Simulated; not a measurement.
# TiN+ (triplet): correlated methods under varied settings

Aim: run TiN+ (triplet) at one geometry under a spread of methods and options, and see what each costs and gives.

Computed with an electronic-structure code, Gaussian basis. Level: the settings change from run to run.

22 further runs of the same task are left out: 10 for a known fault of the program, 3 that didn't finish, 9 set aside as unsound or not needed.

### 1 The geometry

The geometry is a PBE0/def2-TZVP stationary point (not a proven minimum) of the parent state, kept for this charge and spin.

2 atoms, charge 1, spin multiplicity 3.

Atoms are counted from 1 here; the program's logs count them from 0.

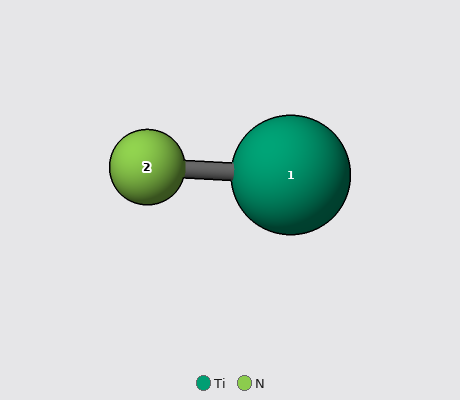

The structure; titanium teal, nitrogen green; atoms are numbered from 1 in the order of the file.

### 2 CISD/def2-SVP

Input file in.yaml:

```yaml
crystal:
  periodic: [false, false, false]
  atoms:
    - {symbol: Ti, position_ang: [0.000000, 0.000000, 0.000000]}
    - {symbol: N, position_ang: [0.000000, 0.000000, 1.542510]}
basis:
  gaussian: {orbitals: def2-SVP, fitting: {mean_field: def2-universal-jkfit}}
total_charge: 1
magnetization: {spin_polarized: false, initial_magnetization: 2}
correlation: {active_space: {ras: {orbitals: [3, 2, 30], electrons: 8, max_holes: 2, max_particles: 2}, fixed_orbitals: true}}
accuracy: high
```

Run with:

```console
dft run in.yaml --threads 1 --pin off --events-out ev --progress --plain --max-ram 2393MiB
```

The program printed:

```text
Functional definition: HF
  name "HF"
  cite "Fock, Z. Phys. 61, 126 (1930) doi:10.1007/BF01340294"
  parent pbe
  exchange = exact_x
  correlation = 0
341 factors; integrals over basis functions are off by at most 2.2e-1 eV
mean field evaluation 1: about -24536.6853 eV, gradient 7.1e1 eV
mean field evaluation 2: about -24470.7803 eV, gradient 1.8e2 eV
mean field evaluation 4: about -24551.9827 eV, gradient 3.0e0 eV
mean field evaluation 8: about -24552.1103 eV, gradient 1.9e-1 eV
mean field evaluation 16: about -24552.4225 eV, gradient 3.2e0 eV
mean field evaluation 32: about -24547.3739 eV, gradient 2.2e1 eV
mean field evaluation 64: about -24550.2145 eV, gradient 1.1e0 eV
mean field evaluation 96: about -24553.5146 eV, gradient 1.0e-5 eV
mean field evaluation 128: about -24547.8313 eV, gradient 2.3e0 eV
mean field -24553.93366801 eV, -902.3404190452 hartree, gradient 1.7e-8 eV, S^2 2.000000; 13 other end points of the search recorded, 0 dependent functions left out
reference -24553.93366801 eV, -902.3404190452 hartree; 15, 13 occupied and 30, 32 virtual orbitals, 341 factors
state -24560.01622406 eV, -902.5639488573 hartree
Total energy: -24560.01622406 eV, -902.5639488573 hartree
```

Wall time 3.6 s (1 thread of Arm Neoverse V2, shared host).

From the report: 19,165 determinants.

### 3 HF/def2-mTZVP

Input file in.yaml:

```yaml
crystal:
  periodic: [false, false, false]
  atoms:
    - {symbol: Ti, position_ang: [0.000000, 0.000000, 0.000000]}
    - {symbol: N, position_ang: [0.000000, 0.000000, 1.542510]}
basis:
  gaussian: {orbitals: def2-mTZVP, point_charges: [{charge: 1.00, position_ang: [3.953, 0.901, 0.202]}]}
total_charge: 1
magnetization: {spin_polarized: false, initial_magnetization: 2}
hamiltonian: {xc: hf}
output: {forces: true, orbitals: {seedname: orbitals}}
```

The command is unchanged.

The program printed (excerpt; [...] marks lines left out):

```text
Functional definition: HF
  name "HF"
  cite "Fock, Z. Phys. 61, 126 (1930) doi:10.1007/BF01340294"
  parent pbe
[...]
492 factors; integrals over basis functions are off by at most 4.2e-4 eV
[...]
mean field -24554.88399337 eV, -902.3753428582 hartree, gradient 4.8e-7 eV, S^2 2.000000; 5 other end points of the search recorded, 0 dependent functions left out
[...]
reference -24554.88399337 eV, -902.3753428582 hartree; 15, 13 occupied and 37, 39 virtual orbitals, 492 factors
Total energy: -24554.88399337 eV, -902.3753428582 hartree
Atom 0 at     0.000000     0.000000     0.000000 Å, force    -1.374159    -0.313209    -4.429183 eV/Å
Atom 1 at     0.000000     0.000000     1.542510 Å, force     0.566076     0.129024     4.166999 eV/Å
Dipole moment:    -0.140168    -0.031948    -1.260448 e Å
```

Wall time 3.3 s (1 thread of Arm Neoverse V2, shared host).

### 4 CCSDT(Q)/B/STO-3G

Input file in.yaml:

```yaml
crystal:
  periodic: [false, false, false]
  atoms:
    - {symbol: Ti, position_ang: [0.000000, 0.000000, 0.000000]}
    - {symbol: N, position_ang: [0.000000, 0.000000, 1.542510]}
basis:
  gaussian: {orbitals: STO-3G}
total_charge: 1
magnetization: {spin_polarized: false, initial_magnetization: 2}
hamiltonian: {xc: {name: PBE0}}
correlation: {method: ccsdt_q_b, electrons: valence}
scf: {lower_state_search: light}
```

Launched as before.

The program printed (excerpt; [...] marks lines left out):

```text
Functional definition: PBE0
  name "PBE0"
  cite "Adamo & Barone, J. Chem. Phys. 110, 6158 (1999) doi:10.1063/1.478522"
  cite "Perdew, Burke & Ernzerhof, Phys. Rev. Lett. 77, 3865 (1996) doi:10.1103/PhysRevLett.77.3865"
  parent pbe
[...]
455 factors; integrals over basis functions are off by at most 3.0e-8 eV
[...]
mean field -24329.18026466 eV, -894.0808838157 hartree, gradient 7.1e-7 eV, S^2 2.000000; 4 other end points of the search recorded, 0 dependent functions left out
[...]
6 core orbitals not correlated: weight in the atoms' cores, before any rotation towards them, 1.000 or more for the frozen orbitals, at most 0.000 for the correlated occupied ones
reference -24304.88642524 eV, -893.1881016838 hartree; 9, 7 occupied and 8, 10 virtual orbitals, 455 factors
second order -4.64281655 eV of doubles, -0.25817691 eV of singles
cycle   1  -4.27845891 eV  change    5.8e-1 eV  update   1.5e-1
[...]
cycle  18  -4.94128941 eV  change   -7.7e-8 eV  update   1.5e-6
perturbative correction -0.01111100 eV, -0.0004083216 hartree
Total energy: -24309.83882564 eV, -893.3700990418 hartree
```

Run time: 7.5 s. Hardware: 1 thread of Arm Neoverse V2, shared host.

From the report: correlation -4.9524 eV; T1 0.017; largest double amplitude 0.09. The orbitals are Kohn-Sham ones, so correlation energy and T1 don't compare with those on Hartree-Fock orbitals.

### 5 CCSD on UHF/6-31G*

Input file in.yaml:

```yaml
crystal:
  periodic: [false, false, false]
  atoms:
    - {symbol: Ti, position_ang: [0.000000, 0.000000, 0.000000]}
    - {symbol: N, position_ang: [0.000000, 0.000000, 1.542510]}
basis:
  gaussian: {orbitals: "6-31G*", point_charges: [{charge: 1.00, position_ang: [4.921, 0.295, 0.197]}]}
total_charge: 1
magnetization: {spin_polarized: true, initial_magnetization: 2}
correlation: {method: ccsd, electrons: outside_noble_gas, diis_vectors: 12}
```

Launched as before.

The program printed (excerpt; [...] marks lines left out):

```text
Functional definition: HF
  name "HF"
  cite "Fock, Z. Phys. 61, 126 (1930) doi:10.1007/BF01340294"
  parent pbe
[...]
505 factors; integrals over basis functions are off by at most 1.4e-3 eV
[...]
mean field -24553.79120303 eV, -902.3351835541 hartree, gradient 1.9e-6 eV, S^2 2.018282; 27 other end points of the search recorded, 0 dependent functions left out
determinant -24553.79120303 eV, -902.3351835541 hartree, with singles and doubles -24560.02815182 eV, -902.5643871945 hartree
determinant -24553.78729805 eV, -902.3350400484 hartree, with singles and doubles -24560.02172780 eV, -902.5641511162 hartree
determinant -24553.29086883 eV, -902.3167966113 hartree, with singles and doubles -24559.41833744 eV, -902.5419769293 hartree
determinant -24553.28751109 eV, -902.3166732165 hartree, with singles and doubles -24559.41585781 eV, -902.5418858044 hartree
[...]
determinant -24550.48777752 eV, -902.2137849054 hartree, with singles and doubles -24555.10167296 eV, -902.3833424357 hartree
determinant -24550.42745380 eV, -902.2115680496 hartree, with singles and doubles -24555.15859126 eV, -902.3854341444 hartree
determinant -24553.79120303 eV, -902.3351835541 hartree, with singles and doubles -24560.03833447 eV, -902.5647613997 hartree
determinant -24553.78729805 eV, -902.3350400484 hartree, with singles and doubles -24560.03237403 eV, -902.5645423577 hartree
10 core orbitals not correlated: weight in the atoms' cores, before any rotation towards them, 0.980 or more for the frozen orbitals, at most 0.014 for the correlated occupied ones
reference -24553.79120303 eV, -902.3351835541 hartree; 5, 3 occupied and 36, 38 virtual orbitals, 505 factors
second order -6.30680438 eV of doubles, -0.00000000 eV of singles
cycle   1  -6.24712806 eV  change    3.4e-6 eV  update   4.7e-6
Total energy: -24560.03833109 eV, -902.5647612757 hartree
```

Run time: 22 s. Hardware: 1 thread of Arm Neoverse V2, shared host.

From the report: ⟨S²⟩ of the determinant 2.018 (pure triplet: 2.00); correlation -6.2471 eV; T1 0.043; largest double amplitude 0.06.

### 6 BCCD(T) on ROHF/def2-SVPD

Input file in.yaml:

```yaml
crystal:
  periodic: [false, false, false]
  atoms:
    - {symbol: Ti, position_ang: [0.000000, 0.000000, 0.000000]}
    - {symbol: N, position_ang: [0.000000, 0.000000, 1.542510]}
basis:
  gaussian: {orbitals: def2-SVPD}
total_charge: 1
magnetization: {spin_polarized: false, initial_magnetization: 2}
hamiltonian: {pseudopotentials: {relativity: scalar}}
correlation: {method: bccd_t, electrons: outside_noble_gas, diis_vectors: 1}
```

The command is unchanged.

The program printed (excerpt; [...] marks lines left out):

```text
Functional definition: HF
  name "HF"
  cite "Fock, Z. Phys. 61, 126 (1930) doi:10.1007/BF01340294"
  parent pbe
[...]
554 factors; integrals over basis functions are off by at most 1.0e-3 eV
[...]
mean field -24655.20614967 eV, -906.0621141013 hartree, gradient 3.2e-6 eV, S^2 2.000000; 23 other end points of the search recorded, 0 dependent functions left out
[...]
determinant -24655.20614967 eV, -906.0621141013 hartree, with singles and doubles -24661.76394581 eV, -906.3031086645 hartree
determinant -24654.84168818 eV, -906.0487203888 hartree, with singles and doubles -24661.20276733 eV, -906.2824857357 hartree
determinant -24654.83285765 eV, -906.0483958726 hartree, with singles and doubles -24661.19847187 eV, -906.2823278804 hartree
determinant -24653.52636549 eV, -906.0003831713 hartree, with singles and doubles -24660.56258469 eV, -906.2589594576 hartree
[...]
determinant -24652.07475056 eV, -905.9470373066 hartree, with singles and doubles -24657.10594236 eV, -906.1319301950 hartree
determinant -24652.01540698 eV, -905.9448564702 hartree, with singles and doubles -24656.90106814 eV, -906.1244012064 hartree
determinant -24651.48220394 eV, -905.9252616200 hartree, with singles and doubles -24656.46765014 eV, -906.1084733886 hartree
10 core orbitals not correlated: weight in the atoms' cores, before any rotation towards them, 0.982 or more for the frozen orbitals, at most 0.013 for the correlated occupied ones
reference -24655.20614967 eV, -906.0621141013 hartree; 5, 3 occupied and 39, 41 virtual orbitals, 554 factors
second order -6.63606414 eV of doubles, -0.09557873 eV of singles
cycle   1  -6.40153459 eV  change   -2.5e-2 eV  update   5.1e-2
[...]
cycle  27  -6.46018900 eV  change   -5.9e-6 eV  update   9.7e-6
perturbative correction -0.64291609 eV, -0.0236267305 hartree
Total energy: -24662.30925475 eV, -906.3231483986 hartree
Relativity: scalar
```

Wall time 19 s (1 thread of Arm Neoverse V2, shared host).

From the report: correlation -7.1031 eV; largest double amplitude 0.05.

### 7 All runs side by side

| level | correlated | functions | energy (eV) | time |
| --- | --- | --- | --- | --- |
| CISD/def2-SVP | outside noble gas | 45 | -24560.0162 | 3.6 s |
| HF/def2-mTZVP (beside a point charge) |  | 52 | -24554.8840 | 3.3 s |
| CCSDT(Q)/B/STO-3G (on PBE0 orbitals) | valence | 23 | -24309.8388 | 7.5 s |
| CCSD on UHF/6-31G* (beside a point charge) | outside noble gas | 51 | -24560.0383 | 22 s |
| BCCD(T) on ROHF/def2-SVPD (relativity set) | outside noble gas | 54 | -24662.3093 | 19 s |

### 8 Summary of results

| quantity | value |
| --- | --- |
| runs | 5 |
| quickest | HF/def2-mTZVP (beside a point charge), 3.3 s |
| slowest | CCSD on UHF/6-31G* (beside a point charge), 22 s |

In words: Total energies in different bases, with other cores or another treatment of relativity can't be set against each other. CCSD on UHF/6-31G* (beside a point charge) took 7 times as long as HF/def2-mTZVP (beside a point charge); the jobs differ in more than the method.
